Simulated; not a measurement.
# Angle-resolved view of four-layer CaHCl, part 2 of 3

Aim: the bands that angle-resolved photoemission would see on four-layer CaHCl, and the vacuum level.

DFT, PBEsol, plane-wave PAW, default files, scalar-relativistic.

So far, gap on the k-mesh (eV): step 3 (relaxation) 3.82.

## Step 4: Layer-resolved bands, DOS and potential

The main run: bands along the zone's path, each state's share in the top and middle regions, the DOS and the planar potential.

The input, input.yaml:

```yaml
crystal:
  lattice:
    - [3.851, 0.0, 0.0]
    - [0.0, 3.851, 0.0]
    - [0.0, 0.0, 39.76821]
  atoms:
    - { symbol: Cl, position: [0.5, 0.0, 0.7997499821] }
    - { symbol: Ca, position: [0.0, 0.5, 0.7722505985] }
    - { symbol: H, position: [0.5, 0.5, 0.7410043501] }
    - { symbol: H, position: [0.0, 0.0, 0.7410043501] }
    - { symbol: Ca, position: [0.5, 0.0, 0.7095641224] }
    - { symbol: Cl, position: [0.0, 0.5, 0.6847032555] }
    - { symbol: Cl, position: [0.5, 0.0, 0.636449985] }
    - { symbol: Ca, position: [0.0, 0.5, 0.6117218354] }
    - { symbol: H, position: [0.5, 0.5, 0.580254483] }
    - { symbol: H, position: [0.0, 0.0, 0.580254483] }
    - { symbol: Ca, position: [0.5, 0.0, 0.5488132152] }
    - { symbol: Cl, position: [0.0, 0.5, 0.524140552] }
    - { symbol: Cl, position: [0.5, 0.0, 0.475859448] }
    - { symbol: Ca, position: [0.0, 0.5, 0.4511867848] }
    - { symbol: H, position: [0.5, 0.5, 0.419745517] }
    - { symbol: H, position: [0.0, 0.0, 0.419745517] }
    - { symbol: Ca, position: [0.5, 0.0, 0.3882781646] }
    - { symbol: Cl, position: [0.0, 0.5, 0.363550015] }
    - { symbol: Cl, position: [0.5, 0.0, 0.3152967445] }
    - { symbol: Ca, position: [0.0, 0.5, 0.2904358776] }
    - { symbol: H, position: [0.5, 0.5, 0.2589956499] }
    - { symbol: H, position: [0.0, 0.0, 0.2589956499] }
    - { symbol: Ca, position: [0.5, 0.0, 0.2277494015] }
    - { symbol: Cl, position: [0.0, 0.5, 0.2002500179] }
kpoints:
  mp_grid: { grid: [8, 8, 1] }
scf:
  occupations: { method: fermi_dirac, width: 0.02 }
  n_extra_bands: 21
hamiltonian:
  xc: pbesol
  pseudopotentials: { kind: paw }
output:
  forces: true
  write_potential: true
  volumetric_format: []
  dos:
    projected:
      site_lists:
        layer_1: [0]
        layer_2: [1]
        layer_3: [2, 3]
        middle: [11, 12]
        other_layers: [4, 5, 6, 7, 8, 9, 10, 13, 14, 15, 16, 17, 18, 19, 20, 21, 22, 23]
    de: 0.05
    e_range: [-30, 12]
    method: { smearing: { sigma: 0.12, scheme: gaussian } }
  eigenstates:
    kpoints:
      - [0.5, 0.5, 0.0]
      - [0.46428571, 0.46428571, 0.0]
      - [0.42857143, 0.42857143, 0.0]
      - [0.39285714, 0.39285714, 0.0]
      - [0.35714286, 0.35714286, 0.0]
      - [0.32142857, 0.32142857, 0.0]
      # [... 26 more points ...]
      - [0.5, 0.4, 0.0]
      - [0.5, 0.45, 0.0]
    e_range: [-8.0, 6.0]
    unfold:
      supercell_matrix: [[1, 0, 0], [0, 1, 0], [0, 0, 1]]
      layers:
        axis: 3
        edges: [0.099667, 0.274715, 0.425532, 0.574468, 0.725282, 0.900331]
```

The run is started by

```bash
$ dft run input.yaml --threads 4 --pin off --max-ram 14336MiB --backend cpu --events-out ev --progress --plain --runs-dir out
```

Numbers of over 12 decimals in the logs are rounded to 6 here.

The program printed:

```text
[...]
Crystal: 24 atoms, lattice volume = 589.771 Å³
Basis set: ecut = 420 eV, 11613 PW (Γ), exchange–correlation on 54×54×540 points (8 copies of the dense FFT grid, shifted against one another)
Bands: 93, of which v1, the nominal top of the filled ones, is band 72 counted from 1 (71 counted from 0)
Symmetry: 16 space group operations
[...]
k-points: 15 of 64
[...]
SCF iter   1: F=—  HF=-22998.352802 eV  |F-HF|=—  |Δ(HF+E_count)|=         —  Δρ=4.95e-3  dr2=1.39e-1  ethr=1.77e-3  ⟨swp⟩=16.4  Hψ=9850  notcnv=0  defer=17
[...]
SCF iter   7: F=-22998.309548 eV  HF=-22998.309548 eV  |F-HF|=1.26e-8  |Δ(HF+E_count)|=   1.60e-7  Δρ=2.30e-6  dr2=3.78e-8  ethr=6.94e-11  ⟨swp⟩=32.9  Hψ=13885  notcnv=0
SCF 1 converged in 7 iterations: F = -22998.309548 eV  dr2 = 3.78e-8
[...]
SCF converged after 7 iterations
Free energy (F): -22998.309548 eV
[...]
Internal energy: -22998.309548 eV  (E = F + TS)
E sigma→0 (E₀):  -22998.309548 eV
Fermi energy:    3.067369 eV
[...]
--- Forces (eV/Å), atoms counted from 1 ---
  atom   1  Cl     0.00000000     0.00000000     0.04948298
  atom   2  Ca     0.00000000     0.00000000     0.08092887
  atom   3  H      0.00000000     0.00000000     0.00828486
  atom   4  H      0.00000000     0.00000000     0.00828486
  atom   5  Ca     0.00000000     0.00000000     0.02973888
  atom   6  Cl    -0.00000000     0.00000000     0.02170268
  atom   7  Cl    -0.00000000     0.00000000     0.00829882
  atom   8  Ca     0.00000000     0.00000000    -0.00686711
  atom   9  H     -0.00000000     0.00000000     0.00303169
  atom  10  H     -0.00000000    -0.00000000     0.00303169
  atom  11  Ca    -0.00000000     0.00000000     0.00615613
  atom  12  Cl     0.00000000     0.00000000    -0.00934399
  atom  13  Cl    -0.00000000     0.00000000     0.00934399
  atom  14  Ca    -0.00000000     0.00000000    -0.00615613
  atom  15  H     -0.00000000    -0.00000000    -0.00303169
  atom  16  H     -0.00000000     0.00000000    -0.00303169
  atom  17  Ca     0.00000000     0.00000000     0.00686711
  atom  18  Cl     0.00000000     0.00000000    -0.00829882
  atom  19  Cl    -0.00000000     0.00000000    -0.02170268
  atom  20  Ca     0.00000000     0.00000000    -0.02973888
  atom  21  H      0.00000000     0.00000000    -0.00828486
  atom  22  H      0.00000000     0.00000000    -0.00828486
  atom  23  Ca     0.00000000     0.00000000    -0.08092887
  atom  24  Cl    -0.00000000     0.00000000    -0.04948298
  max |Σ_I F_I| component: 1.39e-17 eV/Å
--- Band table (eV; the first three rows and the last of 15) ---
  k-point 0: bands = [... 68 lower, 1.0323, 1.0366, 1.0563, 1.0645, 4.9514, 5.1222, 5.3275, 5.4595, ... 17 higher]
  k-point 1: bands = [... 68 lower, 1.0403, 1.0722, 1.1034, 1.1116, 5.2398, 5.3807, 5.5521, 5.6711, ... 17 higher]
  k-point 2: bands = [... 68 lower, 1.0379, 1.0541, 1.1153, 1.1164, 5.7854, 5.8960, 5.9514, 5.9807, ... 17 higher]
  k-point 14: bands = [... 68 lower, 0.4900, 0.4900, 0.5937, 0.5937, 5.6974, 5.6974, 5.9196, 5.9196, ... 17 higher]
```

Wall time 1.7 min (4 threads of Arm Neoverse N1, shared host); peak memory 2.2 GiB.

This step gave:

```yaml
free_energy: -22998.3095 eV
fermi_energy: 3.067 eV
gap_on_the_k_mesh: 3.816 eV
zero_of_energy: valence-band maximum
share_of_occupied_states_in_no_projected_shell: 0.0163 of the occupied states in the window
ionisation_potential_upper_face: 6.605 eV
ionisation_potential_lower_face: 6.605 eV
```

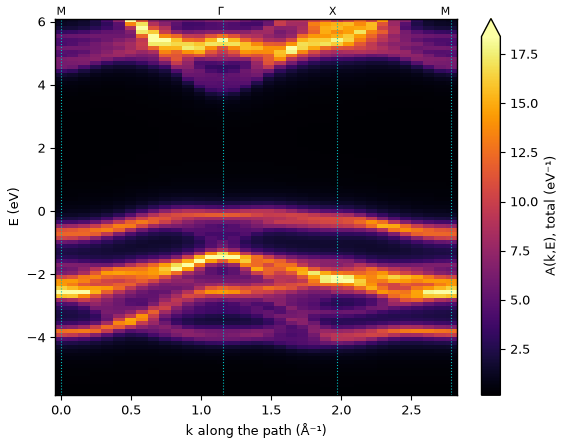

A(k,E), total over k along the path and E. Zero: valence-band maximum.

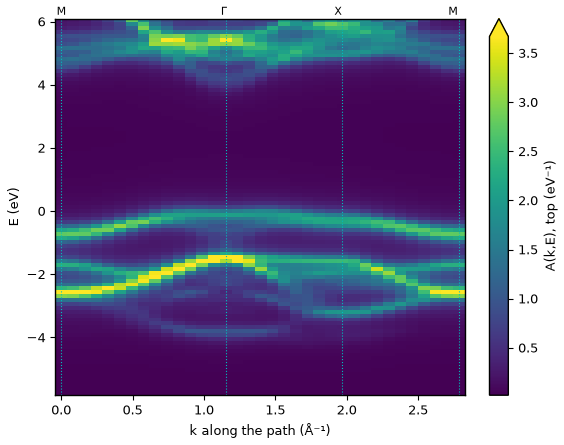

A(k,E), top over k along the path and E. Zero: valence-band maximum.

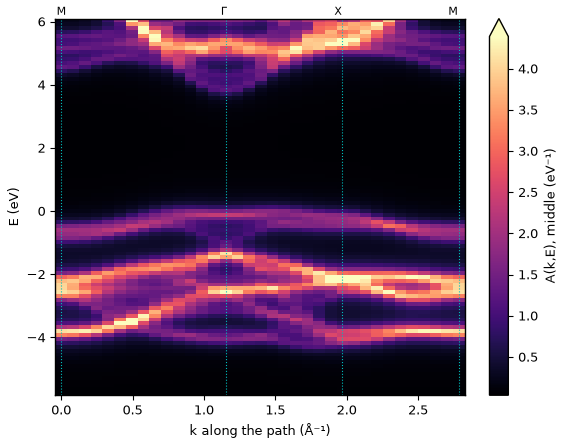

A(k,E), middle over k along the path and E. Zero: valence-band maximum.

Peaks of A(k,E) at the labelled points: for each region the eleven nearest the zero at most, each over 6 % of that point's highest, and the highest may be left out; weight and spread sum the levels within three half widths or 0.3 eV, so near peaks share levels. Peaks of the spectral function, the first 40 of 72 rows:

```
point  weight on  E (eV)  A (1/eV)  weight near the peak  rms spread of levels (eV)
    M      total   -3.83     13.14                     6                      0.007
    M      total   -2.59     21.77                    14                      0.158
    M      total   -2.27     14.52                    16                      0.192
    M      total   -1.73     6.429                     4                      0.207
    M      total   -0.73     12.08                     8                      0.114
    M      total    4.59     6.198                     4                      0.111
    M      total    4.77     6.507                     6                      0.245
    M      total    5.15      5.85                     6                      0.306
    M      total    5.53     5.358                     4                      0.189
    M        top   -2.59     4.373                 2.092                      0.069
    M        top   -1.71     2.329                 1.025                      0.072
    M        top   -0.75     2.778                 1.623                      0.091
    M        top    4.77     1.321                 1.223                      0.239
    M        top    5.15     1.357                 1.266                      0.287
    M        top    5.51     0.896                 0.818                      0.183
    M     middle   -3.83     4.307                 1.994                      0.008
    M     middle   -2.53     4.226                 3.914                      0.202
    M     middle   -2.29     4.043                 3.914                      0.202
    M     middle   -0.59     2.009                 1.399                      0.129
    M     middle    4.57     1.315                  0.66                      0.092
    M     middle    5.15     1.446                 1.131                      0.252
    M     middle    5.53     1.186                 0.984                      0.188
    Γ      total   -3.87     6.158                     4                      0.112
    Γ      total   -3.11      3.81                     2                      0.196
    Γ      total   -2.53     15.02                     9                      0.173
    Γ      total   -1.43     19.83                    10                      0.053
    Γ      total   -0.61     4.559                     3                      0.269
    Γ      total   -0.11     11.74                     6                      0.085
    Γ      total    4.23     5.175                     4                      0.194
    Γ      total    5.37     18.91                    12                      0.151
    Γ      total    6.09     6.993                     3                      0.048
    Γ        top   -3.83     0.972                 0.489                      0.071
    Γ        top   -3.13     0.335                 0.237                      0.187
    Γ        top   -2.73     0.518                 0.476                      0.312
    Γ        top   -2.29     0.828                 0.406                      0.116
    Γ        top   -2.09     0.816                 0.405                      0.115
    Γ        top   -1.49     4.355                 2.003                      0.007
    Γ        top   -0.61     0.991                 0.648                      0.244
    Γ        top   -0.09     2.105                  1.12                      0.096
    Γ        top    4.21     0.855                   0.5                      0.153
```

The DOS has structure finer than the step of the table below, so its rows give means over 2 eV, whole bins alone (the curve runs from -21.6 to 5.66 eV). Peaks (eV: height): total -19.5: 144, -1.8: 34.6, -0.4: 29.2, 5.3: 30.7; Cl 3p -3.7: 18.6, -2.5: 22.2, -1.8: 32.2, -0.4: 9.35; H 1s -0.4: 16.8; Ca 4s -14.3: 0.960, -3.8: 2.07, -3.0: 1.18, 5.0: 3.16; Ca 3d* 5.3: 27.3.

* holds the states left over by the projection beside any projected weight of its own. The DOS by E, zero at the valence-band maximum; means over each step; 7 of 8 lines; values in states/eV/cell:

```
E (eV)  total   Cl 3p     H 1s   Ca 4s  Ca 3d*   Ca 4p   Cl 3s
   -20   24.0  0.0842    0.119  0.0437       0       0  0.0682
   -18      0       0        0       0       0       0       0
   -16      0       0        0       0       0       0       0
   -14   8.00  0.0151  0.00504   0.384       0  0.0937    7.49
   -12      0       0        0       0       0       0  3.7e-5
   -10      0       0        0       0       0       0       0
    -8      0       0        0       0       0       0       0
    -6      0       0        0       0       0       0       0
    -4   7.35    5.71    0.723   0.701  0.0959  0.0609  0.0625
    -2   16.7    15.0    0.861   0.304   0.389  0.0897  0.0517
     0   7.99    2.23     4.92   0.197   0.556  0.0595  0.0242
     2      0       0        0       0       0       0       0
     4   3.14  0.0306   0.0133   0.459    2.61  6.3e-4  0.0227
```

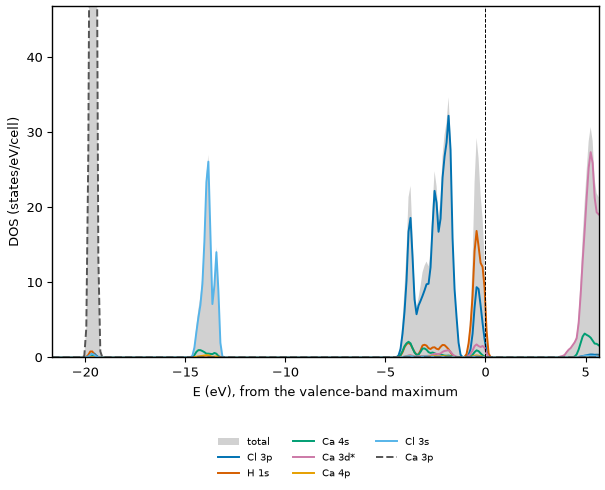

DOS against E. The peaks of deep states run off the scale.

Simulated valence spectra by photon energy, shown to 13 eV, since a deeper line would dwarf them at some energies; the 100 % can be that line's tail at the edge; this run's widths, added to any smearing of the DOS itself: Gaussian 0.2 eV, Lorentzian 0.2 eV plus 0.08 an eV of depth. The intensity by binding energy, zero at the valence-band maximum; values in % of the maximum within 13 eV:

```
binding energy (eV)  21.2 eV  40.8 eV  1253.6 eV  1486.7 eV  9251.7 eV
                  0     29.0     58.4       13.9       14.1       4.99
                  2     93.7     71.5       95.4       95.8       25.3
                  4     10.6     10.4       19.1       20.8       13.0
                  6    0.844     1.30       2.58       2.81       2.32
                  8    0.334     1.22       2.86       3.19       3.38
                 10    0.181     2.10       5.08       5.79       7.23
                 12        -     8.07       17.8       20.7       29.3
```

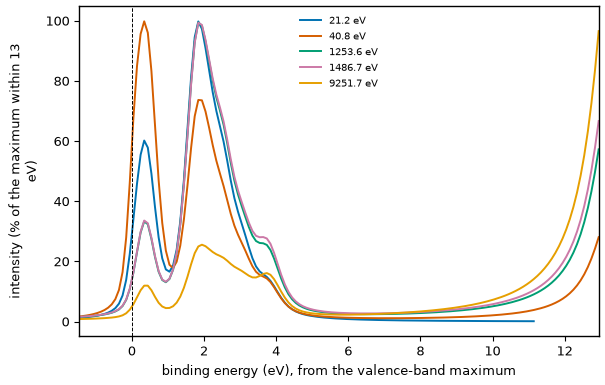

Intensity, plotted against binding energy.

Maxima picked by a test of local sharpness, so broad peaks and shoulders can be missing; peaks within 0.45 eV of a curve's cut are left out. Valence peaks, by row:

```
photon energy (eV)  binding energy (eV)  height (% of the maximum within 13 eV)  main shell  its share (%)
              21.2                1.868                                     100       Cl 3p          93.83
              21.2               0.3683                                   60.55       Cl 3p           46.9
              40.8                19.67                                   56.54       Ca 3p          98.31
              40.8                13.47                                   43.26       Cl 3s          96.65
              40.8                1.868                                    74.3       Cl 3p          55.35
              40.8               0.3683                                     100      Ca 3d*          58.48
              1254                19.62                                   185.9       Ca 3p          98.88
              1254                13.57                                   95.79       Cl 3s          95.24
              1254                1.868                                     100       Cl 3p          97.59
              1254               0.3683                                    33.7       Cl 3p          88.82
              1487                19.62                                   196.7       Ca 3p          98.74
              1487                13.62                                     113       Cl 3s           95.6
              1487                1.868                                     100       Cl 3p          97.33
              1487               0.3683                                      34       Cl 3p             88
              9252                19.62                                   69.51       Ca 3p          93.73
              9252                13.77                                   190.2       Cl 3s           98.5
              9252                3.718                                   16.16       Cl 3p          49.55
              9252                1.918                                    25.6       Cl 3p          85.47
              9252               0.4183                                   12.18       Cl 3p          55.28
```

The planar mean, electrostatic potential oscillates, so the rows of the table below give means over windows of 2.5 Å about each position, cut where the curve ends. Its maxima inside the range that stand out by 2 % of the span (Å: eV): 9.9: 1.28, 10.6: 1.33, 13.6: 3.77, 16.3: 1.44, 17.1: 1.42, 19.9: 3.82, 22.7: 1.42, 23.4: 1.44, 26.2: 3.77, 29.2: 1.33, 29.9: 1.28. Its minima: 9.0: -5.49, 10.3: 0.280, 11.9: -6.32, 15.0: -6.37, 16.6: 0.358, 18.4: -6.38, 21.4: -6.38, 23.1: 0.358, 24.7: -6.37, 27.8: -6.32, 29.5: 0.280, 30.8: -5.49.

From the valence-band maximum. The planar mean, electrostatic potential by z; means over each step:

```
z (Å)  planar mean, electrostatic potential (eV)
  0.0                                       6.61
  2.5                                       6.61
  5.0                                       6.59
  7.5                                      0.491
 10.0                                      -1.29
 12.5                                      -2.62
 15.0                                      -3.48
 17.5                                      -2.42
 20.0                                      -1.36
 22.5                                      -1.85
 25.0                                      -3.22
 27.5                                      -3.14
 30.0                                      -1.54
 32.5                                       1.57
 35.0                                       6.60
 37.5                                       6.61
```

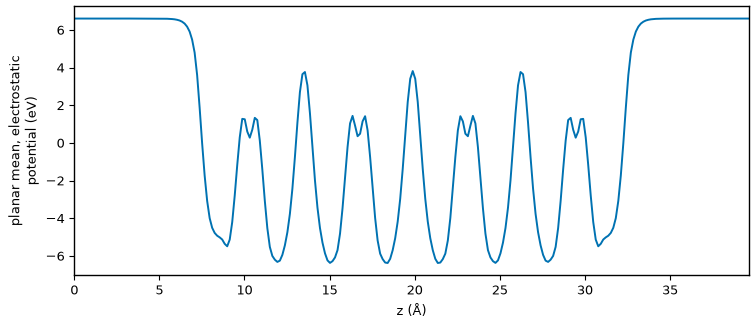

Planar mean, electrostatic potential, plotted against z.

(Continued in part 3 of 3.)

[Logs are printed without paths, hosts, clocks, repeated set-up lines and the standing remarks that a program may print on its own settings, such as how far it seeks lower states.]

[Hosts, paths, dates, database ids (printed as entryN), source tags and the programs' standing remarks are cut or masked in the printed files.]

[Maps of the electrostatic potential energy from the program leave out the sawtooth potential of an applied field or a dipole correction, so their vacuum need not be flat; work functions include it.]
